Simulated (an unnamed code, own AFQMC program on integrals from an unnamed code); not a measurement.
# BHO (singlet): quantum Monte Carlo beside coupled cluster at distance B1–O2 = 1.952 Å, cc-pVDZ

How near does AFQMC come to the top of the ladder for BHO (singlet)?

Program: unnamed code, Gaussian basis, and an in-house AFQMC program on its integrals; all values are calculated. Level of theory: cc-pVDZ, frozen cores. These are calculated values, not measurements.

The runs, in order: PBE (unrestricted); r2SCAN (unrestricted); PBE0 (unrestricted); B3LYP (unrestricted); wB97M-V (unrestricted); B2PLYP (unrestricted); CCSD(T) on RHF; CCSDT(Q) on RHF; Phaseless AFQMC, CISD trial on RHF; Phaseless AFQMC, single-determinant trial on RHF; Free-projection AFQMC, CID trial on RHF; UHF; CCSD(T) on UHF; CCSDT(Q) on UHF; Phaseless AFQMC, single-determinant trial on UHF; Free-projection AFQMC, CID trial on UHF.

4 further runs of the same task are left out: 4 that didn't finish.

## Step 1: The geometry

The geometry derives from a PBE0/def2-TZVP stationary point (not a proven minimum). One bond is set to the value named and the two fragments are kept rigid.

3 atoms, charge 0, spin multiplicity 1.

Atoms are counted from 1 here; the program's logs count them from 0.

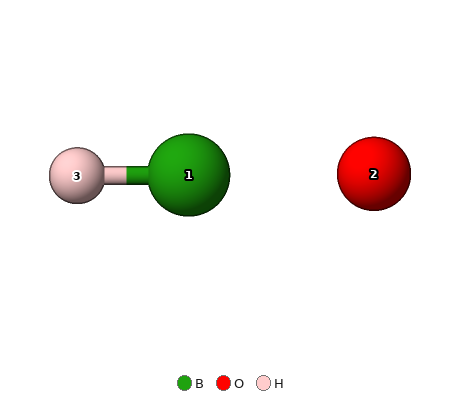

The structure; boron green, oxygen red, hydrogen pink; atoms are numbered from 1 in the order of the file.

Coordinates:

```mol
BHO
  3D, bonds by distance, orders not assigned

  3  1  0  0  0  0  0  0  0  0999 V2000
    0.0000    0.0000    0.2598 B   0  0
    0.0000    0.0000   -1.6922 O   0  0
    0.0000    0.0000    1.4325 H   0  0
  1  3  8  0
M  END
```

## Step 2: PBE (unrestricted)

The input, in.yaml:

```yaml
crystal:
  periodic: [false, false, false]
  atoms:
    - {symbol: B, position_ang: [0.000000, 0.000000, 0.259764]}
    - {symbol: O, position_ang: [0.000000, 0.000000, -1.692236]}
    - {symbol: H, position_ang: [0.000000, 0.000000, 1.432471]}
basis:
  gaussian: {orbitals: cc-pVDZ}
magnetization: {spin_polarized: true, initial_magnetization: 0}
hamiltonian: {xc: {name: PBE}}
output: {orbitals: {seedname: orbitals}}
```

Command:

```
dft run in.yaml --threads 1 --pin off --events-out ev --progress --plain --max-ram 1382MiB
```

Standard output:

```text
Functional definition: PBE
  name "PBE"
  cite "Perdew, Burke & Ernzerhof, Phys. Rev. Lett. 77, 3865 (1996) doi:10.1103/PhysRevLett.77.3865"
  parent pbe
  parameter kappa = 0.804
  parameter beta = 0.06672455060314922
  exchange = pbe_x(kappa = kappa, mu = beta*pi^2/3)
  correlation = pbe_c(beta = beta)
347 factors; their error is unknown
mean field evaluation 1: about -2719.2645 eV, gradient 4.8e1 eV
mean field evaluation 2: about -2524.1132 eV, gradient 1.3e2 eV
mean field evaluation 4: about -2722.6374 eV, gradient 4.4e1 eV
mean field evaluation 8: about -2730.6639 eV, gradient 6.1e-1 eV
mean field evaluation 16: about -2730.6431 eV, gradient 1.2e-3 eV
mean field evaluation 32: about -2730.6432 eV, gradient 1.1e-5 eV
mean field -2730.64318672 eV, -100.3492862157 hartree, gradient 6.0e-6 eV, S^2 0.013005; 7 other end points of the search recorded, 0 dependent functions left out
reference -2730.64320974 eV, -100.3492870615 hartree; 7, 7 occupied and 26, 26 virtual orbitals, 347 factors
Total energy: -2730.64320974 eV, -100.3492870615 hartree
```

Run time: 1.3 s. Hardware: 1 thread of Intel Xeon Platinum 8488C (Sapphire Rapids), shared host.

From the report: ⟨S²⟩ of the determinant 0.013 (pure singlet: 0.00).

## Step 3: r2SCAN (unrestricted)

Edit in.yaml of step 2 so:

```diff
@@ -9,3 +9,2 @@
 magnetization: {spin_polarized: true, initial_magnetization: 0}
-hamiltonian: {xc: {name: PBE}}
-output: {orbitals: {seedname: orbitals}}
+hamiltonian: {xc: {name: r2SCAN}}
```

Launched as before.

Standard output:

```text
Functional definition: r2SCAN
  name "r2SCAN"
  cite "Furness, Kaplan, Ning, Perdew & Sun, J. Phys. Chem. Lett. 11, 8208 (2020) doi:10.1021/acs.jpclett.0c02405"
  cite "Furness, Kaplan, Ning, Perdew & Sun, J. Phys. Chem. Lett. 11, 9248 (2020) doi:10.1021/acs.jpclett.0c03077"
  parent r2scan
  parameter k0 = 0.174
  parameter k1 = 0.065
  parameter a1 = 4.9479
  exchange = r2scan_x(k0 = k0, k1 = k1, a1 = a1)
  correlation = r2scan_c
347 factors; their error is unknown
mean field evaluation 1: about -2721.0300 eV, gradient 4.7e1 eV
mean field evaluation 2: about -2534.4828 eV, gradient 1.2e2 eV
mean field evaluation 4: about -2729.5289 eV, gradient 2.3e1 eV
mean field evaluation 8: about -2732.0305 eV, gradient 7.7e-2 eV
mean field evaluation 16: about -2732.0110 eV, gradient 4.6e-5 eV
mean field evaluation 32: about -2731.2596 eV, gradient 6.6e0 eV
mean field -2732.07526147 eV, -100.4019139920 hartree, gradient 1.6e-5 eV, S^2 0.399471; 4 other end points of the search recorded, 0 dependent functions left out
reference -2732.07526927 eV, -100.4019142784 hartree; 7, 7 occupied and 26, 26 virtual orbitals, 347 factors
Total energy: -2732.07526927 eV, -100.4019142784 hartree
```

Wall time 1.9 s (1 thread of Intel Xeon Platinum 8488C (Sapphire Rapids), shared host).

From the report: ⟨S²⟩ of the determinant 0.399 (pure singlet: 0.00).

## Step 4: PBE0 (unrestricted)

Edit in.yaml of step 3 so:

```diff
@@ -9,2 +9,3 @@
 magnetization: {spin_polarized: true, initial_magnetization: 0}
-hamiltonian: {xc: {name: r2SCAN}}
+hamiltonian: {xc: {name: PBE0}}
+output: {orbitals: {seedname: orbitals}}
```

Launched as before.

Standard output, cut to the lines that bear on the results:

```text
Functional definition: PBE0
  name "PBE0"
  cite "Adamo & Barone, J. Chem. Phys. 110, 6158 (1999) doi:10.1063/1.478522"
  cite "Perdew, Burke & Ernzerhof, Phys. Rev. Lett. 77, 3865 (1996) doi:10.1103/PhysRevLett.77.3865"
  parent pbe
[...]
304 factors; integrals over basis functions are off by at most 6.0e-4 eV
[...]
mean field -2729.96967249 eV, -100.3245350241 hartree, gradient 5.2e-6 eV, S^2 0.278448; 4 other end points of the search recorded, 0 dependent functions left out
reference -2729.96969110 eV, -100.3245357079 hartree; 7, 7 occupied and 26, 26 virtual orbitals, 304 factors
Total energy: -2729.96969110 eV, -100.3245357079 hartree
```

Run time: 0.93 s. Hardware: 1 thread of Intel Xeon Platinum 8488C (Sapphire Rapids), shared host.

From the report: ⟨S²⟩ of the determinant 0.278 (pure singlet: 0.00).

## Step 5: B3LYP (unrestricted)

Edit in.yaml of step 4 so:

```diff
@@ -9,3 +9,2 @@
 magnetization: {spin_polarized: true, initial_magnetization: 0}
-hamiltonian: {xc: {name: PBE0}}
-output: {orbitals: {seedname: orbitals}}
+hamiltonian: {xc: {name: B3LYP}}
```

The command is unchanged.

Standard output, cut to the lines that bear on the results:

```text
Functional definition: B3LYP
  name "B3LYP"
  cite "Stephens, Devlin, Chabalowski & Frisch, J. Phys. Chem. 98, 11623 (1994) doi:10.1021/j100096a001"
  cite "Becke, Phys. Rev. A 38, 3098 (1988) doi:10.1103/PhysRevA.38.3098"
  cite "Lee, Yang & Parr, Phys. Rev. B 37, 785 (1988) doi:10.1103/PhysRevB.37.785"
  cite "Vosko, Wilk & Nusair, Can. J. Phys. 58, 1200 (1980) doi:10.1139/p80-159"
[...]
304 factors; integrals over basis functions are off by at most 6.0e-4 eV
[...]
mean field -2733.55931064 eV, -100.4564517930 hartree, gradient 7.1e-6 eV, S^2 0.099343; 5 other end points of the search recorded, 0 dependent functions left out
reference -2733.55947489 eV, -100.4564578292 hartree; 7, 7 occupied and 26, 26 virtual orbitals, 304 factors
Total energy: -2733.55947489 eV, -100.4564578292 hartree
```

Wall time 0.99 s (1 thread of Intel Xeon Platinum 8488C (Sapphire Rapids), shared host).

From the report: ⟨S²⟩ of the determinant 0.099 (pure singlet: 0.00).

## Step 6: wB97M-V (unrestricted)

Edit in.yaml of step 5 so:

```diff
@@ -9,2 +9,3 @@
 magnetization: {spin_polarized: true, initial_magnetization: 0}
-hamiltonian: {xc: {name: B3LYP}}
+hamiltonian: {xc: {name: wB97M-V}}
+output: {orbitals: {seedname: orbitals}}
```

Launched as before.

Standard output, cut to the lines that bear on the results:

```text
Functional definition: wB97M-V
  name "wB97M-V"
  cite "Mardirossian & Head-Gordon, J. Chem. Phys. 144, 214110 (2016) doi:10.1063/1.4952647"
  cite "Becke, J. Chem. Phys. 107, 8554 (1997) doi:10.1063/1.475007"
  cite "Vydrov & Van Voorhis, J. Chem. Phys. 133, 244103 (2010) doi:10.1063/1.3521275"
  # Of w^i u^j: cxij and so on, Table III.
[...]
  gx(w, u) = 1 - cx + cx01*u + cx10*w
  gss(w, u) = css00 + css04*u^4 + css10*w + css20*w^2 + css43*w^4*u^3
  gos(w, u) = cos00 + cos10*w + (cos20 + cos21*u)*w^2 + (cos60 + cos61*u)*w^6
[...]
      + integral(e_c_pw_mod_opposite_spin*gos(b97_w_opposite, b97_u_opposite)) + vv10(b, c)
304 factors; integrals over basis functions are off by at most 6.0e-4 eV
91 factors; integrals over basis functions are off by at most 1.2e-5 eV
[...]
mean field -2732.18336839 eV, -100.4058868478 hartree, gradient 8.8e-6 eV, S^2 0.000000; 3 other end points of the search recorded, 0 dependent functions left out
reference -2732.18339468 eV, -100.4058878140 hartree; 7, 7 occupied and 26, 26 virtual orbitals, 304 factors
Total energy: -2732.18339468 eV, -100.4058878140 hartree
```

Wall time 1.6 s (1 thread of Intel Xeon Platinum 8488C (Sapphire Rapids), shared host).

From the report: ⟨S²⟩ of the determinant 0.000 (pure singlet: 0.00).

## Step 7: B2PLYP (unrestricted)

Edit in.yaml of step 6 so:

```diff
@@ -9,3 +9,3 @@
 magnetization: {spin_polarized: true, initial_magnetization: 0}
-hamiltonian: {xc: {name: wB97M-V}}
-output: {orbitals: {seedname: orbitals}}
+hamiltonian: {xc: {name: B2PLYP}}
+correlation: {electrons: outside_noble_gas}
```

Same command.

Standard output, cut to the lines that bear on the results:

```text
Functional definition: B2PLYP
  name "B2PLYP"
  cite "Grimme, J. Chem. Phys. 124, 034108 (2006) doi:10.1063/1.2148954"
  cite "Becke, Phys. Rev. A 38, 3098 (1988) doi:10.1103/PhysRevA.38.3098"
  cite "Lee, Yang & Parr, Phys. Rev. B 37, 785 (1988) doi:10.1103/PhysRevB.37.785"
[...]
304 factors; integrals over basis functions are off by at most 6.0e-4 eV
[...]
mean field -2728.29601258 eV, -100.2630291570 hartree, gradient 1.1e-6 eV, S^2 0.964605; 5 other end points of the search recorded, 0 dependent functions left out
2 core orbitals not correlated: weight in the atoms' cores, before any rotation towards them, 1.000 or more for the frozen orbitals, at most 0.000 for the correlated occupied ones
reference -2728.29611535 eV, -100.2630329336 hartree; 5, 5 occupied and 26, 26 virtual orbitals, 304 factors
second order -7.97437424 eV of doubles, -0.00000000 eV of singles
Total energy: -2730.44919640 eV, -100.3421572026 hartree
```

It took 1.8 s on 1 thread of Intel Xeon Platinum 8488C (Sapphire Rapids), shared host.

From the report: ⟨S²⟩ of the determinant 0.965 (pure singlet: 0.00). The determinant is far from a pure spin state, so its energy mixes those of several spin states (harmless only where they are near-degenerate, as at dissociation).

## Step 8: CCSD(T) on RHF

Edit in.yaml of step 7 so:

```diff
@@ -8,4 +8,3 @@
   gaussian: {orbitals: cc-pVDZ}
-magnetization: {spin_polarized: true, initial_magnetization: 0}
-hamiltonian: {xc: {name: B2PLYP}}
-correlation: {electrons: outside_noble_gas}
+magnetization: {spin_polarized: false}
+correlation: {method: ccsd_t, electrons: outside_noble_gas, hamiltonian_folder: ham}
```

Same command.

Standard output, cut to the lines that bear on the results:

```text
Functional definition: HF
  name "HF"
  cite "Fock, Z. Phys. 61, 126 (1930) doi:10.1007/BF01340294"
  parent pbe
[...]
304 factors; integrals over basis functions are off by at most 6.0e-4 eV
[...]
mean field -2717.96762720 eV, -99.8834679951 hartree, gradient 2.0e-6 eV, S^2 0.000000; 3 other end points of the search recorded, 0 dependent functions left out; unrestricted orbitals would lower it
determinant -2717.96762720 eV, -99.8834679951 hartree, with singles and doubles -2726.41292596 eV, -100.1938269998 hartree
determinant -2711.83820750 eV, -99.6582159755 hartree, with singles and doubles -2718.71268191 eV, -99.9108482505 hartree
2 core orbitals not correlated: weight in the atoms' cores, before any rotation towards them, 1.000 or more for the frozen orbitals, at most 0.000 for the correlated occupied ones
reference -2717.96762720 eV, -99.8834679951 hartree; 5, 5 occupied and 26, 26 virtual orbitals, 304 factors
second order -6.99337054 eV of doubles, -0.00000000 eV of singles
cycle   1  -8.45726281 eV  change   -1.2e-2 eV  update   5.4e-3
[...]
cycle  11  -8.46153512 eV  change   -8.1e-6 eV  update   2.3e-6
perturbative correction -0.75430750 eV, -0.0277202893 hartree
Total energy: -2727.18346983 eV, -100.2221439647 hartree
```

Wall time 0.42 s (1 thread of Intel Xeon Platinum 8488C (Sapphire Rapids), shared host).

From the report: correlation -9.2158 eV; T1 0.141; largest double amplitude 0.12.

This run also writes the integrals to the folder ham.

## Step 9: CCSDT(Q) on RHF

Edit in.yaml of step 8 so:

```diff
@@ -9,2 +9,2 @@
 magnetization: {spin_polarized: false}
-correlation: {method: ccsd_t, electrons: outside_noble_gas, hamiltonian_folder: ham}
+correlation: {method: ccsdt_q, electrons: outside_noble_gas}
```

The command is unchanged.

Standard output, cut to the lines that bear on the results:

```text
Functional definition: HF
  name "HF"
  cite "Fock, Z. Phys. 61, 126 (1930) doi:10.1007/BF01340294"
  parent pbe
[...]
547 factors; integrals over basis functions are off by at most 1.4e-7 eV
[...]
mean field -2717.96765328 eV, -99.8834689532 hartree, gradient 1.9e-6 eV, S^2 0.000000; 3 other end points of the search recorded, 0 dependent functions left out; unrestricted orbitals would lower it
determinant -2717.96765328 eV, -99.8834689532 hartree, with singles and doubles -2726.41296382 eV, -100.1938283913 hartree
determinant -2711.83821673 eV, -99.6582163150 hartree, with singles and doubles -2718.71279973 eV, -99.9108525805 hartree
2 core orbitals not correlated: weight in the atoms' cores, before any rotation towards them, 1.000 or more for the frozen orbitals, at most 0.000 for the correlated occupied ones
reference -2717.96765328 eV, -99.8834689532 hartree; 5, 5 occupied and 26, 26 virtual orbitals, 547 factors
second order -6.99341548 eV of doubles, -0.00000000 eV of singles
cycle   1  -7.06711240 eV  change   -7.4e-2 eV  update   2.1e-1
[...]
cycle  22  -9.21929750 eV  change    4.6e-8 eV  update   1.2e-6
perturbative correction -0.67736202 eV, -0.0248925953 hartree
WARN: the results are in doubt because among natural orbitals full CI differs from the method by +0.484 eV
Total energy: -2727.86431280 eV, -100.2471644825 hartree
In doubt: among natural orbitals full CI differs from the method by +0.484 eV
```

Wall time 2.1 s (1 thread of Intel Xeon Platinum 8488C (Sapphire Rapids), shared host).

From the report: correlation -9.8967 eV; T1 0.160; largest double amplitude 0.18. The program marks this result as in doubt; its last lines say why.

## Step 10: Phaseless AFQMC, CISD trial on RHF

It reads the integrals that the CCSD(T) run on this determinant wrote.

Command:

```
afqmc ham --method phaseless --trial cisd --walkers 60 --populations 1 --least-time 40 --time-step 0.005 --steps-per-block 50 --equilibration-blocks 40 --max-blocks 300 --target-error 0.00076 --factor-cut 1e-05 --seed 4759 --release-times 0.24,0.51,0.99,1.62,2.4 --release-step 0.03 --release-every 4 --taylor-order 6
```

Standard output:

```text
orbitals 31  electrons 5 5  factors 213 of 304
reference energy -99.88346800 Eh
CCSD correlation -0.31095545 Eh in 15 cycles, weight of the determinant in the CISD state 0.5815
energy of the start -100.194423 Eh
 block  time / (1/Eh)  mean weight  energy / Eh
     1     0.250  1.0000  -100.193252
     2     0.500  1.0039  -100.193759
     3     0.750  1.0035  -100.200761
     4     1.000  1.0011  -100.205742
     5     1.250  1.0005  -100.197670
     6     1.500  1.0006  -100.205948
     7     1.750  0.9959  -100.199811
     8     2.000  1.0009  -100.207065
     9     2.250  0.9992  -100.209614
    10     2.500  0.9997  -100.204344
    17     4.250  0.9998  -100.237622
    25     6.250  0.9989  -100.210376
    33     8.250  1.0011  -100.224444
    41    10.250  0.9994  -100.193152
    49    12.250  1.0008  -100.229203
    57    14.250  1.0009  -100.231818
    65    16.250  0.9998  -100.241196
    73    18.250  1.0003  -100.218484
    81    20.250  1.0024  -100.243890
    89    22.250  1.0006  -100.190343
    97    24.250  1.0000  -100.195020
   105    26.250  1.0026  -100.230875
   113    28.250  1.0004  -100.231201
   121    30.250  1.0040  -100.205653
   129    32.250  1.0007  -100.236392
   137    34.250  1.0024  -100.196892
   145    36.250  0.9975  -100.196381
   153    38.250  0.9990  -100.217055
   161    40.250  1.0009  -100.230921
   169    42.250  1.0003  -100.241776
   177    44.250  1.0026  -100.214496
   185    46.250  1.0010  -100.200827
   193    48.250  1.0011  -100.194186
   201    50.250  0.9974  -100.217718
   209    52.250  1.0024  -100.229311
   217    54.250  1.0028  -100.184065
   225    56.250  1.0031  -100.192002
   233    58.250  1.0028  -100.213758
   241    60.250  1.0007  -100.216913
   249    62.250  0.9952  -100.254560
   257    64.250  1.0021  -100.193713
   265    66.250  0.9992  -100.184036
   273    68.250  1.0006  -100.244402
   281    70.250  1.0020  -100.231445
   289    72.250  0.9981  -100.250245
   297    74.250  1.0048  -100.198631
   305    76.250  0.9990  -100.192099
   313    78.250  0.9970  -100.179434
   321    80.250  1.0023  -100.242687
   329    82.250  1.0034  -100.219181
   337    84.250  0.9999  -100.197128
blocks merged  error / Eh  count
     1  0.001551  300
     2  0.001907  150
     4  0.002266  75
     8  0.002784  37
    16  0.003345  18
    32  0.002615  9
released: time / (1/Eh)  energy / Eh  error  mean overlap
  0.24  -100.215905  0.003136  1.0078
  0.51  -100.214448  0.002737  1.0185
  0.99  -100.209862  0.005508  1.0404
  1.62  -100.212984  0.011314  1.0325
  2.40  -100.180294  0.039517  1.0469
energy -100.219369 +/- 0.003345 Eh
```

Hardware: 1 thread of Intel Xeon Platinum 8488C (Sapphire Rapids), shared host.

Energy -2727.1080 ± 0.0910 eV. The run doesn't count as converged. Caveats: constraint bias not in the error; error above the target.

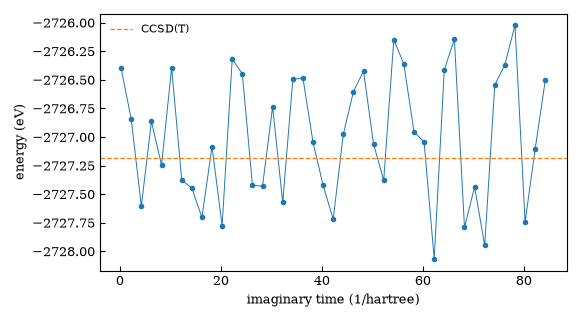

Block energies along the walk.

## Step 11: Phaseless AFQMC, single-determinant trial on RHF

It reads the integrals that the CCSD(T) run on this determinant wrote.

Command:

```
afqmc ham --method phaseless --trial hf --walkers 120 --populations 1 --least-time 40 --time-step 0.005 --steps-per-block 20 --equilibration-blocks 160 --max-blocks 600 --target-error 0.00228 --factor-cut 1e-05 --seed 4290 --taylor-order 6
```

Standard output:

```text
orbitals 31  electrons 5 5  factors 213 of 304
reference energy -99.88346800 Eh
CCSD correlation -0.31095545 Eh in 15 cycles, weight of the determinant in the CISD state 0.5815
energy of the start -99.883468 Eh
 block  time / (1/Eh)  mean weight  energy / Eh
     1     0.100  1.0034  -99.960253
     2     0.200  1.0024  -100.008569
     3     0.300  1.0040  -100.044016
     4     0.400  1.0040  -100.059422
     5     0.500  1.0007  -100.080307
     6     0.600  1.0024  -100.088028
     7     0.700  1.0015  -100.117888
     8     0.800  0.9992  -100.144587
     9     0.900  0.9999  -100.125116
    10     1.000  1.0003  -100.102266
    20     2.000  0.9999  -100.148313
    39     3.900  1.0007  -100.168267
    58     5.800  1.0012  -100.201894
    77     7.700  1.0009  -100.132934
    96     9.600  0.9990  -100.237738
   115    11.500  0.9985  -100.215413
   134    13.400  0.9969  -100.245800
   153    15.300  0.9987  -100.267451
   172    17.200  1.0000  -100.304628
   191    19.100  0.9986  -100.241827
   210    21.000  1.0035  -100.243310
   229    22.900  0.9988  -100.318708
   248    24.800  0.9952  -100.259992
   267    26.700  0.9991  -100.241449
   286    28.600  1.0019  -100.227617
   305    30.500  1.0023  -100.207243
   324    32.400  0.9991  -100.284704
   343    34.300  1.0011  -100.181447
   362    36.200  1.0024  -100.272463
   381    38.100  0.9999  -100.233716
   400    40.000  1.0009  -100.190837
   419    41.900  0.9972  -100.297818
   438    43.800  1.0002  -100.260598
   457    45.700  0.9987  -100.208365
   476    47.600  0.9992  -100.202830
   495    49.500  1.0032  -100.296173
   514    51.400  1.0012  -100.284798
   533    53.300  0.9996  -100.197411
   552    55.200  1.0001  -100.189883
   571    57.100  1.0010  -100.384681
   590    59.000  0.9989  -100.245553
   609    60.900  1.0014  -100.260217
   628    62.800  1.0026  -100.259378
   647    64.700  1.0047  -100.321796
   666    66.600  1.0021  -100.323341
   685    68.500  1.0004  -100.223166
   704    70.400  1.0012  -100.172672
   723    72.300  0.9994  -100.187680
   742    74.200  1.0048  -100.263581
blocks merged  error / Eh  count
     1  0.002277  600
     2  0.003018  300
     4  0.003854  150
     8  0.004623  75
    16  0.005680  37
    32  0.005573  18
    64  0.004710  9
energy -100.242111 +/- 0.005680 Eh
```

Hardware: 1 thread of Intel Xeon Platinum 8488C (Sapphire Rapids), shared host.

Energy -2727.7268 ± 0.1546 eV. Caveats: constraint bias not in the error; error above the target.

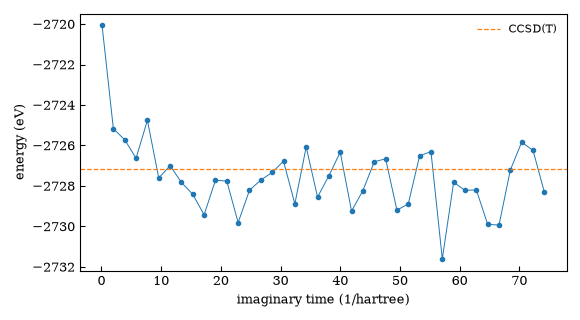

Block energies along the walk.

## Step 12: Free-projection AFQMC, CID trial on RHF (settings varied)

It reads the integrals that the CCSD(T) run on this determinant wrote.

Command:

```
afqmc ham --method free --trial cid --walkers 20 --time-step 0.05 --max-blocks 12 --target-error 0.00152 --factor-cut 1e-05 --seed 9087 --times 0.0,0.2,0.4,0.8,1.2 --taylor-order 4
```

Standard output:

```text
orbitals 31  electrons 5 5  factors 213 of 304
reference energy -99.88346800 Eh
CCSD correlation -0.31095545 Eh in 15 cycles, weight of the determinant in the CISD state 0.5815
repeat  energy at the last time / Eh  error
    10  -100.215449  0.013239
time / (1/Eh)  energy / Eh  error  mean overlap
  0.00  -100.201846  0.010844  1.2338
  0.20  -100.225497  0.007626  1.2523
  0.40  -100.227773  0.012170  1.2556
  0.80  -100.220953  0.014889  1.3370
  1.20  -100.220170  0.013105  1.4023
energy -100.220170 +/- 0.013105 Eh
```

Energy -2727.1298 ± 0.3566 eV. The run doesn't count as converged. Caveats: remainder of the start not in the error; error above the target.

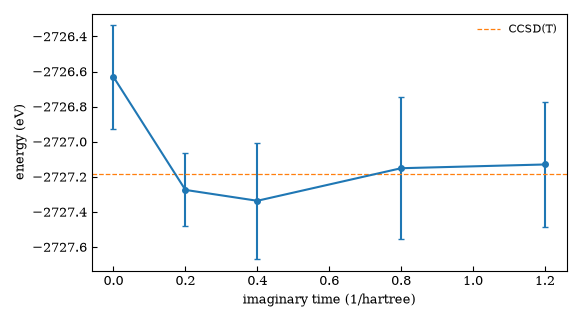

Energy against projection time, with error bars.

(Continued in part 2 of 2.)
